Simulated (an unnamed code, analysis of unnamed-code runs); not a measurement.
# Migration in Ba2ZnF6 (I4/mmm): V_F hop (2.8 Å), charge 0

Wanted: path and barrier of a jump of F in Ba2ZnF6 (I4/mmm) at charge 0. The case: V_F hop (2.8 Å), in a cell of 36 host atoms with 1 F taken out.

Method: plane-wave PAW DFT, LDA; nudged elastic band between two relaxed defect structures, in the unnamed code.

## Step 1: The starting structure

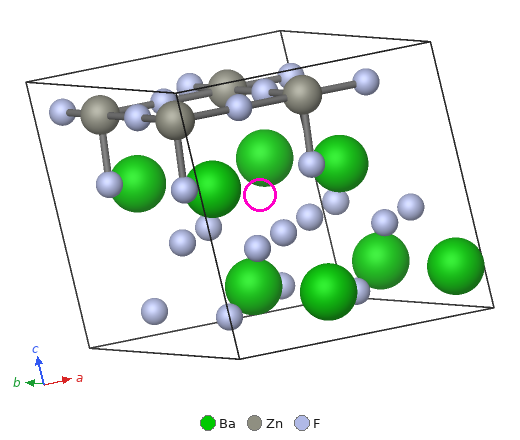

The cell as given, from a free direction (barium green, zinc grey, fluorine light blue). A ring marks the middle of the ideal hop wherever no atom is near it.

The cell holds 35 atoms: 8 Ba, 4 Zn and 23 F. Its edges and angles: a = 8.074 Å, b = 8.074 Å, c = 8.266 Å, α = 104.1°, β = 104.1°, γ = 90.0°. It derives from Ba2ZnF6 (space group I4/mmm). Nearest the centre at fractional (0.657, 0.532, 0.629): F25 at 1.42 Å, Ba1 at 2.32 Å, Ba19 at 2.32 Å, F34 at 2.47 Å, F17 at 2.47 Å, Ba29 at 2.75 Å, Zn30 at 3.05 Å, F32 at 3.05 Å.

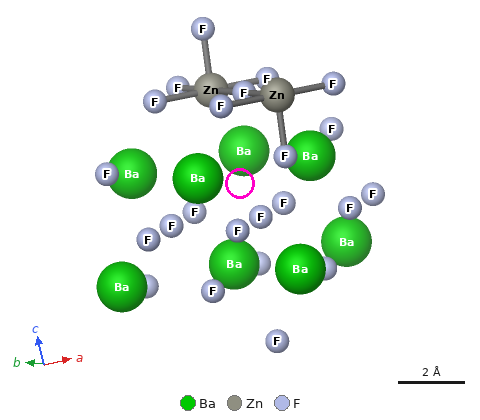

The atoms within 5 Å of the centre. A ring marks the middle of the ideal hop wherever no atom is near it.

The cell's shortest repeat is 8.1 Å.

## Step 2: Relaxation of the start point, charge 0

A barrier is counted from a minimum, so both ends are relaxed first. Small random displacements break the symmetry of the ideal sites, so that the defect can distort if it gains by it. The cell holds an odd number of electrons, so the run is spin-polarised with the moment held at 1 μB.

Contents of q0_M1.start/input.yaml:

```yaml
crystal:
  lattice:
    - [0.0, -8.07388578, 0.0]
    - [8.07388578, 0.0, 0.0]
    - [-2.01847145, 2.01847145, 7.75712518]
  atoms:
    - { symbol: Ba, position: [0.42505015, 0.42505015, 0.7002006] }
    - { symbol: Ba, position: [0.07494985, 0.07494985, 0.2997994] }
    - { symbol: Zn, position: [0.25, 0.25, 0.0] }
    - { symbol: F, position: [0.31169821, 0.31169821, 0.24679284] }
    - { symbol: F, position: [0.18830179, 0.18830179, 0.75320716] }
    - { symbol: F, position: [0.25, 0.0, 0.0] }
    - { symbol: F, position: [0.125, 0.375, 0.5] }
    - { symbol: F, position: [0.375, 0.125, 0.5] }
    - { symbol: F, position: [0.0, 0.25, 0.0] }
    - { symbol: Ba, position: [0.42505015, 0.92505015, 0.7002006] }
    - { symbol: Ba, position: [0.07494985, 0.57494985, 0.2997994] }
    - { symbol: Zn, position: [0.25, 0.75, 0.0] }
    - { symbol: F, position: [0.31169821, 0.81169821, 0.24679284] }
    - { symbol: F, position: [0.18830179, 0.68830179, 0.75320716] }
    - { symbol: F, position: [0.25, 0.5, 0.0] }
    - { symbol: F, position: [0.125, 0.875, 0.5] }
    - { symbol: F, position: [0.375, 0.625, 0.5] }
    - { symbol: F, position: [0.0, 0.75, 0.0] }
    - { symbol: Ba, position: [0.92505015, 0.42505015, 0.7002006] }
    - { symbol: Ba, position: [0.57494985, 0.07494985, 0.2997994] }
    - { symbol: Zn, position: [0.75, 0.25, 0.0] }
    - { symbol: F, position: [0.81169821, 0.31169821, 0.24679284] }
    - { symbol: F, position: [0.68830179, 0.18830179, 0.75320716] }
    - { symbol: F, position: [0.75, 0.0, 0.0] }
    - { symbol: F, position: [0.625, 0.375, 0.5] }
    - { symbol: F, position: [0.875, 0.125, 0.5] }
    - { symbol: F, position: [0.5, 0.25, 0.0] }
    - { symbol: Ba, position: [0.92505015, 0.92505015, 0.7002006] }
    - { symbol: Ba, position: [0.57494985, 0.57494985, 0.2997994] }
    - { symbol: Zn, position: [0.75, 0.75, 0.0] }
    - { symbol: F, position: [0.81169821, 0.81169821, 0.24679284] }
    - { symbol: F, position: [0.75, 0.5, 0.0] }
    - { symbol: F, position: [0.625, 0.875, 0.5] }
    - { symbol: F, position: [0.875, 0.625, 0.5] }
    - { symbol: F, position: [0.5, 0.75, 0.0] }
basis:
  ecutwfc: 420
  xc_grid: 2
hamiltonian:
  xc: lda
kpoints:
  mp_grid: { grid: [1, 1, 1] }
magnetization:
  spin_polarized: true
  initial_magnetization: 1
  spin_locking: { lock_magnetization: hard }
scf:
  occupations: { method: fixed }
  max_iter: 60
output:
  forces: true
relax:
  f_tol: 0.02
  max_steps: 70
  random_displacement: { amplitude: 0.03, seed: 7252 }
```

On the command line:

```bash
> dft run input.yaml --threads 4 --pin off --max-ram 7536MiB --backend cpu --events-out ev --progress --plain --runs-dir out
```

Numbers of over 12 decimals in the logs are rounded to 6 here.

Output:

```text
[... repeated set-up lines and file paths are left out, and long positions are rounded to six places ...]
The last accepted step is kept in <dir> (removed where the run ends without a failure and the disk answers)
Engine: dft, aarch64-unknown-linux-gnu
Pseudopotentials: kind: paw
Pseudopotential: Ba, paw, valence charge 10, recommended cutoff 420 eV (normal), Ba.paw
Pseudopotential: Zn, paw, valence charge 12, recommended cutoff 420 eV (normal), Zn.paw
Pseudopotential: F, paw, valence charge 7, recommended cutoff 420 eV (normal), F.paw
Functional definition: SPW92
  exchange = slater_x
  correlation = pw_c
Crystal: 35 atoms, lattice volume = 505.669 Å³
Basis set: ecut = 420 eV, 9911 PW (Γ), exchange–correlation on 108×108×120 points (8 copies of the dense FFT grid, shifted against one another)
Bands: 180, of which v1, the nominal top of the filled ones, is band 145 counted from 1 (144 counted from 0)
Symmetry: 1 space group operations
k-points: 1
Non-local potential: Ba, projectors of the file, l = 0: 3, l = 1: 2, l = 2: 2, l = 3: 2
Non-local potential: Zn, projectors of the file, l = 0: 2, l = 1: 2, l = 2: 3, l = 3: 1
Non-local potential: F, projectors of the file, l = 0: 2, l = 1: 2, l = 2: 1
PAW form: soft (Blöchl's): semilocal exchange-correlation on the pseudo side does not see the compensation charge
PAW frozen core: Ba, regenerated for the run's functional, and the local potential with it (the file was generated under x = pbe(κ = 0.804, μ = 0.219515), c = pbe(β = 0.066725))
PAW frozen core: Zn, regenerated for the run's functional, and the local potential with it (the file was generated under x = pbe(κ = 0.804, μ = 0.219515), c = pbe(β = 0.066725))
PAW frozen core: F, regenerated for the run's functional, and the local potential with it (the file was generated under x = pbe(κ = 0.804, μ = 0.219515), c = pbe(β = 0.066725))
PAW one-centre angular grid: Ba, 194 points (default); XC on 64 Gauss nodes
PAW one-centre angular grid: Zn, 590 points (default); XC on 64 Gauss nodes
PAW one-centre angular grid: F, 110 points (default); XC on 64 Gauss nodes
Initial density: superposition of atomic densities (chi_scale 0.1, normalization cell, long waves kept (reshape's long-wave potential 0.22 eV rms))
Starting moments: Σ|m| = 1 μB on 35 of 35 sites
Initial wavefunctions: pseudopotential atomic-orbital guess
Functional: x = slater, c = lda
SCF iter   1: F=—  HF=-77573.396473 eV  |F-HF|=—  |Δ(HF+E_count)|=         —  Δρ=9.18e-2 (↑9.18e-2 ↓9.13e-2)  dr2=1.46e2  dr2_m=5.93e-2  M=1.000 μB ∫|m|=1.037 μB  β_m=0.30  ethr=3.10e-3  ⟨swp⟩=6.0  Hψ=1388  notcnv=0  defer=62
preconditioner: auto → Resta (q_TF=auto, 2.485 Å⁻¹)  ε∞=4.9  [insulator: Δε(μ)=1.247 eV  Ē_g=13.832 eV  n_scr=124 (ndim 8)  ℏωp=27.3 eV  f_vac=0.000  ε∞_Penn≈4.9]
spin=Collinear: Resta preconditioning applied to the charge; magnetization (m = ρ↑ − ρ↓) channel mixes plain (no charge-response kernel on spin).
SCF iter   2: F=—  HF=-77539.859338 eV  |F-HF|=—  |Δ(HF+E_count)|=    3.35e1  Δρ=2.93e-2 (↑2.93e-2 ↓2.90e-2)  dr2=2.30e1  dr2_m=3.74e-2  M=1.000 μB ∫|m|=1.020 μB  β_m=0.37  ethr=3.10e-3  ⟨swp⟩=4.0  Hψ=719  notcnv=0  defer=60
SCF iter   3: F=—  HF=-77533.700757 eV  |F-HF|=—  |Δ(HF+E_count)|=    6.16e0  Δρ=1.32e-2 (↑1.27e-2 ↓1.32e-2)  dr2=5.79e0  dr2_m=1.30e-2  M=1.000 μB ∫|m|=1.012 μB  β_m=0.65  ethr=3.10e-3  ⟨swp⟩=3.0  Hψ=605  notcnv=0  defer=66
SCF iter   4: F=—  HF=-77531.058688 eV  |F-HF|=—  |Δ(HF+E_count)|=    2.64e0  Δρ=4.31e-3 (↑4.29e-3 ↓4.31e-3)  dr2=2.73e-1  dr2_m=1.05e-3  M=1.000 μB ∫|m|=1.020 μB  β_m=0.74  ethr=2.00e-3  ⟨swp⟩=3.0  Hψ=709  notcnv=0  defer=66
SCF iter   5: F=—  HF=-77531.022435 eV  |F-HF|=—  |Δ(HF+E_count)|=   3.63e-2  Δρ=3.04e-3 (↑3.04e-3 ↓2.98e-3)  dr2=1.30e-1  dr2_m=1.09e-4  M=1.000 μB ∫|m|=1.020 μB  β_m=0.69  ethr=9.45e-5  ⟨swp⟩=3.0  Hψ=581  notcnv=0  defer=67
SCF iter   6: F=—  HF=-77530.986994 eV  |F-HF|=—  |Δ(HF+E_count)|=   3.54e-2  Δρ=4.80e-4 (↑4.74e-4 ↓4.80e-4)  dr2=7.48e-3  dr2_m=1.17e-5  M=1.000 μB ∫|m|=1.021 μB  β_m=0.77  ethr=4.50e-5  ⟨swp⟩=3.0  Hψ=560  notcnv=0  defer=67
SCF iter   7: F=—  HF=-77530.986710 eV  |F-HF|=—  |Δ(HF+E_count)|=   2.84e-4  Δρ=2.93e-4 (↑2.89e-4 ↓2.93e-4)  dr2=1.27e-3  dr2_m=1.01e-6  M=1.000 μB ∫|m|=1.022 μB  β_m=0.71  ethr=2.59e-6  ⟨swp⟩=2.0  Hψ=616  notcnv=0  defer=67
SCF iter   8: F=—  HF=-77530.986344 eV  |F-HF|=—  |Δ(HF+E_count)|=   3.65e-4  Δρ=1.40e-4 (↑1.39e-4 ↓1.40e-4)  dr2=3.28e-4  dr2_m=2.96e-7  M=1.000 μB ∫|m|=1.022 μB  β_m=0.73  ethr=4.38e-7  ⟨swp⟩=3.0  Hψ=556  notcnv=0  defer=67
SCF iter   9: F=—  HF=-77530.986290 eV  |F-HF|=—  |Δ(HF+E_count)|=   5.42e-5  Δρ=4.58e-5 (↑4.58e-5 ↓4.49e-5)  dr2=4.98e-5  dr2_m=3.76e-8  M=1.000 μB ∫|m|=1.022 μB  β_m=0.78  ethr=1.13e-7  ⟨swp⟩=2.0  Hψ=485  notcnv=0  defer=67
SCF iter  10: F=—  HF=-77530.986284 eV  |F-HF|=—  |Δ(HF+E_count)|=   6.44e-6  Δρ=3.03e-5 (↑2.87e-5 ↓3.03e-5)  dr2=1.20e-5  dr2_m=1.97e-8  M=1.000 μB ∫|m|=1.022 μB  β_m=0.66  ethr=3.46e-9  ⟨swp⟩=4.5  Hψ=1194  notcnv=0
SCF iter  11: F=-77530.986280 eV  HF=-77530.986280 eV  |F-HF|=1.75e-7  |Δ(HF+E_count)|=   3.88e-6  Δρ=6.30e-6 (↑5.47e-6 ↓6.30e-6)  dr2=1.03e-6  dr2_m=1.26e-8  M=1.000 μB ∫|m|=1.022 μB  ethr=3.46e-9  ⟨swp⟩=4.0  Hψ=1104  notcnv=0
SCF 1 converged in 11 iterations: F = -77530.986280 eV  dr2 = 1.03e-6
  greatest PAW one-centre occupation: 0.995 electrons in one spin orbital (limit 2), on the Zn atom at site 11 (counted from 0), in its partial waves of l = 2
relax step   1: F+E_penalty+E_count = -77530.98627962 eV  Δ(F+E_penalty+E_count) = +0.000e0 eV  max|allowed force component| = 6.280e-1 eV/Å  Δτ_max = 0.0000 Å  (11 SCF iters, dr2 threshold 1.00e-5 eV, accepted)
[... the SCF cycles and remarks between the steps are left out from here to the last step ...]
relax step   2: F+E_penalty+E_count = -77530.86955269 eV  Δ(F+E_penalty+E_count) = +1.167e-1 eV  max|allowed force component| = 9.835e-1 eV/Å  Δτ_max = 0.1939 Å  (7 SCF iters, dr2 threshold 2.46e-5 eV, rejected (line search))
relax step   3: F+E_penalty+E_count = -77531.24482646 eV  Δ(F+E_penalty+E_count) = -2.585e-1 eV  max|allowed force component| = 3.357e-1 eV/Å  Δτ_max = 0.0969 Å  (10 SCF iters, accepted)
relax step   4: F+E_penalty+E_count = -77531.30567036 eV  Δ(F+E_penalty+E_count) = -6.084e-2 eV  max|allowed force component| = 5.521e-2 eV/Å  Δτ_max = 0.1000 Å  (7 SCF iters, dr2 threshold 7.04e-6 eV, accepted)
relax step   5: F+E_penalty+E_count = -77531.35543137 eV  Δ(F+E_penalty+E_count) = -4.976e-2 eV  max|allowed force component| = 2.711e-1 eV/Å  Δτ_max = 0.1500 Å  (9 SCF iters, accepted)
[...]
SCF iter   1: F=—  HF=-77531.509591 eV  |F-HF|=—  |Δ(HF+E_count)|=         —  Δρ=1.19e-3 (↑1.18e-3 ↓1.19e-3)  dr2=1.12e-2  dr2_m=1.02e-4  M=1.000 μB ∫|m|=1.036 μB  β_m=0.30  ethr=4.45e-5  ⟨swp⟩=3.0  Hψ=688  notcnv=0  defer=67
SCF iter   2: F=—  HF=-77531.506882 eV  |F-HF|=—  |Δ(HF+E_count)|=   2.71e-3  Δρ=7.75e-4 (↑7.67e-4 ↓7.75e-4)  dr2=4.83e-3  dr2_m=5.09e-5  M=1.000 μB ∫|m|=1.036 μB  β_m=0.58  ethr=3.87e-6  ⟨swp⟩=2.0  Hψ=390  notcnv=0  defer=67
SCF iter   3: F=—  HF=-77531.505017 eV  |F-HF|=—  |Δ(HF+E_count)|=   1.87e-3  Δρ=8.62e-5 (↑8.50e-5 ↓8.62e-5)  dr2=4.42e-5  dr2_m=7.47e-7  M=1.000 μB ∫|m|=1.036 μB  β_m=0.62  ethr=1.67e-6  ⟨swp⟩=2.0  Hψ=577  notcnv=0  defer=66
SCF iter   4: F=—  HF=-77531.505926 eV  |F-HF|=—  |Δ(HF+E_count)|=   9.09e-4  Δρ=3.71e-5 (↑3.69e-5 ↓3.71e-5)  dr2=9.65e-6  dr2_m=7.00e-8  M=1.000 μB ∫|m|=1.036 μB  β_m=0.66  ethr=1.53e-8  ⟨swp⟩=2.0  Hψ=572  notcnv=0  defer=59
SCF iter   5: F=—  HF=-77531.505925 eV  |F-HF|=—  |Δ(HF+E_count)|=   3.56e-7  Δρ=8.42e-6 (↑8.22e-6 ↓8.42e-6)  dr2=1.13e-6  dr2_m=1.22e-9  M=1.000 μB ∫|m|=1.036 μB  β_m=0.63  ethr=3.34e-9  ⟨swp⟩=2.0  Hψ=558  notcnv=0  defer=59
SCF iter   6: F=—  HF=-77531.505925 eV  |F-HF|=—  |Δ(HF+E_count)|=   3.19e-7  Δρ=3.47e-6 (↑3.44e-6 ↓3.47e-6)  dr2=2.49e-7  dr2_m=5.51e-10  M=1.000 μB ∫|m|=1.036 μB  β_m=0.66  ethr=3.91e-10  ⟨swp⟩=2.0  Hψ=568  notcnv=0  defer=59
SCF iter   7: F=-77531.505925 eV  HF=-77531.505925 eV  |F-HF|=1.26e-8  |Δ(HF+E_count)|=   3.07e-8  Δρ=1.75e-6 (↑1.73e-6 ↓1.75e-6)  dr2=4.05e-8  dr2_m=1.08e-10  M=1.000 μB ∫|m|=1.036 μB  ethr=3.46e-11  ⟨swp⟩=4.0  Hψ=993  notcnv=0
SCF 9 converged in 7 iterations: F = -77531.505925 eV  dr2 = 4.05e-8
relax step   9: F+E_penalty+E_count = -77531.50592492 eV  Δ(F+E_penalty+E_count) = -6.880e-4 eV  max|allowed force component| = 1.725e-2 eV/Å  Δτ_max = 0.0300 Å  (7 SCF iters, accepted)
SCF converged after 7 iterations
Stability checked in part: among states of this total moment the steps that led to this state did not find it unstable. No probe was made; neither looks for a lower state of another moment (fixed_total_moment; see scf.lower_state_search)
Magnetization: 1.0000 μB (145.0000 up, 144.0000 down)
Absolute magnetization: 1.0330 μB (∫|ρ↑−ρ↓|, with the PAW one-centre terms)
Spin contamination: 0.0009 ħ² per cell (⟨S²⟩ above its minimum at these occupations)
Per-site moments (μB) at R_I (Å): [(0.00723107, 1.042182), (0.000852852, 1.046012), (0.00221597, 0.783336), [... 32 left out ...]
Free energy (F): -77531.505925 eV
Harris-Foulkes:  -77531.505925 eV  (|F-HF|=1.26e-8)
Internal energy: -77531.505925 eV  (E = F + TS)
E sigma→0 (E₀):  -77531.505925 eV
Fermi energy:    9.119943 (↑ 9.119943, ↓ 5.860348) eV
--- Per-component energies (eV) ---
  E_band       = -489.943981
  E_kinetic    = 6621.498210
  E_local      = -22842.298690  (includes V_loc(G=0)·N_el)
  E_nonlocal   = 4724.572937
  E_hartree    = 9069.146843
  E_xc         = -3684.363356
  E_vxc        = -3640.995156  (∫ρ·V_xc dr)
  E_paw        = -51827.762326  (= ΣΔE_a)
  E_vpaw       = -3491.058616  (= ΣTr[D̂ρ^β])
  E_aug_tail   = 0.045024  (compensation charges beyond the density's cutoff)
  E_ewald      = -19603.438046
  E_core_change = 11.093480  (= ΣΔE_core)
  E_smearing   = -0.000000  (= −TS)
  E_closure    = 0.000000  (closes the sum)
  Σ components = -77531.505925   (vs F -77531.505925, Δ=0.00e0)
--- Forces (eV/Å), atoms counted from 1 ---
  atom   1  Ba    -0.00976059     0.01404512    -0.00288432
  atom   2  Ba     0.00718274    -0.00631132    -0.00294872
  atom   3  Zn    -0.00508848     0.00079713     0.00492627
  atom   4  F      0.00052817     0.00481577    -0.00982122
  atom   5  F      0.00287399    -0.00017454     0.00439537
  atom   6  F     -0.00451817    -0.01385298    -0.00671456
  atom   7  F      0.00093334     0.00248230     0.00162757
  atom   8  F     -0.00201992     0.00320033     0.00564438
  atom   9  F     -0.01072448     0.00468119    -0.00066526
  atom  10  Ba     0.00811657     0.00359810    -0.00302510
  atom  11  Ba    -0.00425766    -0.00166873     0.00180753
  atom  12  Zn     0.00323163     0.00115714     0.00204882
  atom  13  F     -0.00236863    -0.00017654    -0.00964925
  atom  14  F     -0.00006788    -0.00511141     0.00954565
  atom  15  F      0.01092946     0.01149134     0.00603323
  atom  16  F     -0.00110031     0.00168584     0.01082167
  atom  17  F      0.00142397    -0.00563813    -0.00179521
  atom  18  F      0.01094548    -0.00130487    -0.00672193
  atom  19  Ba    -0.01151418    -0.01196998    -0.01247967
  atom  20  Ba     0.01220511     0.00386661     0.00412691
  atom  21  Zn    -0.00225536     0.00001572    -0.00382979
  atom  22  F     -0.00181627    -0.00495647    -0.00828637
  atom  23  F      0.00754177    -0.00064036     0.01725188
  atom  24  F      0.00521603     0.01556208    -0.00283269
  atom  25  F      0.00763484    -0.00136222     0.00253410
  atom  26  F     -0.00258872    -0.00176394     0.00571850
  atom  27  F      0.00882142    -0.00672781    -0.00492084
  atom  28  Ba     0.00662858    -0.00408635    -0.00896287
  atom  29  Ba    -0.01343386     0.00124487     0.00370856
  atom  30  Zn    -0.00005294    -0.00004784    -0.00233064
  atom  31  F      0.00215964    -0.00233222    -0.01298141
  atom  32  F     -0.00474868    -0.01163060     0.00172326
  atom  33  F     -0.00209176    -0.00068914     0.00686872
  atom  34  F     -0.00211027     0.00477098     0.00868858
  atom  35  F     -0.01585741     0.00704152     0.00337185
  max |Σ_I F_I| component: 1.06e-5 eV/Å
--- Relaxed structure (9 steps of the walk, 8 accepted, 0 SCFs on fresh bases) ---
  F+E_penalty+E_count = -77531.50592492 eV   max|allowed force component| = 1.725e-2 eV/Å
  atoms:
    - { symbol: Ba, position: [0.421378, 0.418991, 0.698996] }
    - { symbol: Ba, position: [0.072214, 0.072270, 0.293961] }
    - { symbol: Zn, position: [0.252137, 0.251591, 0.003150] }
    - { symbol: F, position: [0.315905, 0.315156, 0.247930] }
    - { symbol: F, position: [0.188622, 0.188384, 0.755827] }
    - { symbol: F, position: [0.197505, 0.002319, 0.001723] }
    - { symbol: F, position: [0.123313, 0.371685, 0.496755] }
    - { symbol: F, position: [0.373951, 0.123786, 0.495556] }
    - { symbol: F, position: [0.002525, 0.303911, 0.002787] }
    - { symbol: Ba, position: [0.419613, 0.929781, 0.700551] }
    - { symbol: Ba, position: [0.074998, 0.576762, 0.303103] }
    - { symbol: Zn, position: [0.251380, 0.749485, -3.321564123317107e-5] }
    - { symbol: F, position: [0.314731, 0.808083, 0.246478] }
    - { symbol: F, position: [0.188008, 0.689660, 0.753640] }
    - { symbol: F, position: [0.304322, 0.497798, -0.003102] }
    - { symbol: F, position: [0.123369, 0.876502, 0.496622] }
    - { symbol: F, position: [0.380451, 0.626536, 0.508839] }
    - { symbol: F, position: [0.005831, 0.694803, 0.000371] }
    - { symbol: Ba, position: [0.931262, 0.421322, 0.701895] }
    - { symbol: Ba, position: [0.577460, 0.073846, 0.301741] }
    - { symbol: Zn, position: [0.749413, 0.250778, -0.000118] }
    - { symbol: F, position: [0.808438, 0.315004, 0.246295] }
    - { symbol: F, position: [0.690187, 0.187571, 0.753515] }
    - { symbol: F, position: [0.806021, 0.005031, -0.001055] }
    - { symbol: F, position: [0.629941, 0.381746, 0.508629] }
    - { symbol: F, position: [0.875254, 0.122953, 0.497439] }
    - { symbol: F, position: [0.498951, 0.194769, -0.000515] }
    - { symbol: Ba, position: [0.930440, 0.931245, 0.703451] }
    - { symbol: Ba, position: [0.576760, 0.576554, 0.300335] }
    - { symbol: Zn, position: [0.744108, 0.744174, -0.021658] }
    - { symbol: F, position: [0.804870, 0.804672, 0.230678] }
    - { symbol: F, position: [0.690954, 0.494096, -0.005629] }
    - { symbol: F, position: [0.627858, 0.872566, 0.509214] }
    - { symbol: F, position: [0.874331, 0.629814, 0.509168] }
    - { symbol: F, position: [0.494695, 0.808403, -0.002871] }
```

Run time: 33 s. Hardware: 4 threads of Arm Neoverse V1, shared host; peak memory 0.8 GiB.

(Continued in part 2 of 5.)

[Logs are printed without paths, hosts, clocks, repeated set-up lines and the standing remarks that a program may print on its own settings, such as how far it seeks lower states.]

[Hosts, paths, dates, database ids (printed as entryN), source tags and the programs' standing remarks are cut or masked in the printed files.]
